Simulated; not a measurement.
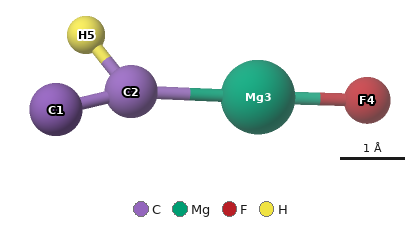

Fig. 1: The input geometry (ball-and-stick view, seen at a tilt; atoms are numbered from 1 in the order of the input). Sticks mark near contacts. Bond lengths as drawn: C–C 1.27 Å, C–H 1.17 Å, C–Mg 2.03 Å and F–Mg 1.75 Å.

# Single-point calculation of C$_{2}$HFMg

- system: C$_{2}$HFMg
- method: RKS B3LYP-D4/def2-TZVPP

The geometry comes from this level: PBE0-D4/def2-TZVP.

**The program's output**
```
Functional definition: B3LYP
  name "B3LYP"
  cite "Stephens, Devlin, Chabalowski & Frisch, J. Phys. Chem. 98, 11623 (1994) doi:10.1021/j100096a001"
  cite "Becke, Phys. Rev. A 38, 3098 (1988) doi:10.1103/PhysRevA.38.3098"
  cite "Lee, Yang & Parr, Phys. Rev. B 37, 785 (1988) doi:10.1103/PhysRevB.37.785"
  cite "Vosko, Wilk & Nusair, Can. J. Phys. 58, 1200 (1980) doi:10.1139/p80-159"
  parameter a0 = 0.2
  parameter ax = 0.72
  parameter ac = 0.81
  exchange = (1 - a0 - ax)*slater_x + ax*b88_x + a0*exact_x
  correlation = (1 - ac)*vwn_rpa_c + ac*lyp_c
863 factors; their error is unknown
mean field evaluation 1: about -10243.6575 eV, gradient 6.6e1 eV
mean field evaluation 2: about -10222.6404 eV, gradient 1.3e2 eV
mean field evaluation 4: about -10252.3309 eV, gradient 8.7e0 eV
mean field evaluation 8: about -10252.5197 eV, gradient 2.6e-1 eV
mean field -10252.51977420 eV, -376.7731522942 hartree, gradient 3.3e-5 eV, S^2 0.000000; 0 other end points of the search recorded, 0 dependent functions left out
reference -10252.52003111 eV, -376.7731617357 hartree; 17, 17 occupied and 122, 122 virtual orbitals, 863 factors
Total energy: -10252.63304248 eV, -376.7773148270 hartree
```

This output came from the following input.

**The input**
```yaml
crystal:
  periodic: [false, false, false]
  atoms:
    - {symbol: C, position_ang: [1.060877, 1.113375, 0.655073]}
    - {symbol: C, position_ang: [0.254893, 0.200002, 0.300198]}
    - {symbol: Mg, position_ang: [-0.996240, -0.965551, -0.785565]}
    - {symbol: F, position_ang: [-2.078205, -1.985229, -1.699345]}
    - {symbol: H, position_ang: [0.534026, 0.042750, 1.428217]}
basis:
  gaussian: {orbitals: def2-TZVPP}
hamiltonian: {xc: {name: B3LYP}, dispersion: d4}
```

Command:
```bash
dft run in.yaml --threads 2 --pin off --events-out ev --progress --plain --max-ram 4352MiB
```

**Key numbers**

```json
{"quantity": "outcome", "value": "converged"}
{"quantity": "total energy", "value": "−10252.6330 eV"}
{"quantity": "mean-field energy", "value": "−10252.5200 eV"}
{"quantity": "dispersion energy", "value": "−0.1130 eV"}
{"quantity": "SCF solution under orbital rotations", "value": "stable"}
{"quantity": "hardware", "value": "2 threads of Intel Xeon, 11 GiB of memory available, shared host"}
{"quantity": "wall time", "value": "0.8 s (CPU time 1.4 s)"}
{"quantity": "peak memory", "value": "0.23 GiB"}
```
